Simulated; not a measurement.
# What the image correction does: O_i in SiO₂

An O interstitial, placed in a void with 6 neighbours (O_i) in SiO₂ (P3₂21), in a supercell of 72 atoms, by PBEsol. The same total energies are turned into formation energies twice: with the image charges screened by the host's static dielectric constant, and with no image correction.

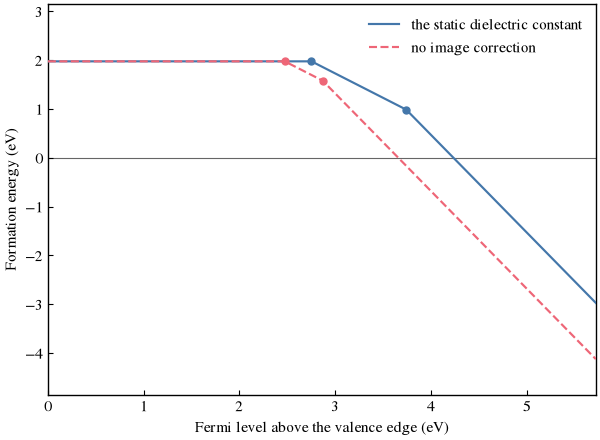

| charge state | static dielectric constant (eV) | no image correction (eV) | difference (eV) |
| --- | --- | --- | --- |
| +1 | 2.34 | 2.06 | −0.28 |
| 0 | 1.97 | 1.97 | 0.00 |
| −1 | 4.73 | 4.45 | −0.28 |
| −2 | 8.47 | 7.32 | −1.15 |

A very large dielectric constant was given, which removes the image correction; the state −2 shifts down by 1.15 eV, while the neutral one stays. ε(0/−1) moves from 2.75 to 2.47 eV above the valence edge. Energies are for the Fermi level at the valence edge, with pure elements as references.

Values given without a source come from calculations.

Measured cost of this study's runs, whether or not they are used above:

| run | level | formula | atoms | charge | k-mesh | cutoff | hardware | runs | wall time |
| --- | --- | --- | --- | --- | --- | --- | --- | --- | --- |
| relaxation of atoms | PBEsol | Si24O49 | 73 | -2 | 1×1×1 | 420 eV | 8 threads of Arm Neoverse V2, overloaded host | 1 | 2.8 min |
| relaxation of atoms | PBEsol, spin-polarised | Si24O49 | 73 | -2 to +1 | 1×1×1 | 420 eV | 8 threads of Arm Neoverse V2, shared host | 4 | 5 to 10 min each |
| relaxation of atoms | PBEsol | Si24O49 | 73 | 0 | 1×1×1 | 420 eV | 8 threads of Arm Neoverse V2, shared host | 1 | 6.1 min |
| relaxation of atoms | PBEsol | SiO2 | 18 | 0 | 2×2×1 | 420 eV | 8 threads of Arm Neoverse V2, shared host | 1 | 4.8 s |
| SCF and bands | PBEsol | SiO2 | 9 | 0 | 7×7×5 | 420 eV | 8 threads of Arm Neoverse V2, shared host | 2 | 8.3 to 10 s each |
| SCF, from a saved state | PBEsol | Si24O49 | 73 | -2 to 0 | 2×2×2 | 420 eV | 8 threads of Arm Neoverse V2, shared host | 6 | 46 to 90 s each |
| SCF and fields at the nuclei, from a saved state | PBEsol, spin-polarised | Si24O49 | 73 | -2 to +1 | 2×2×2 | 420 eV | 8 threads of Arm Neoverse V2, shared host | 4 | 96 s to 2 min each |
| SCF | PBEsol | SiO2 | 18 | 0 | 4×4×2 | 420 eV | 8 threads of Arm Neoverse V2, shared host | 1 | 4.5 s |
| place-levels (post-processing) | PBEsol | Si24O49 | 73 | 0 | – | – | 8 threads of Arm Neoverse V2, shared host | 1 | 0.61 s |
| place-levels (post-processing) (altered settings) | PBEsol | Si24O49 | 73 | 0 | – | – | 8 threads of Arm Neoverse V2, shared host | 1 | 0.6 s |

Each time is that of one step. Some steps read the files of earlier runs, which need not all be listed here.
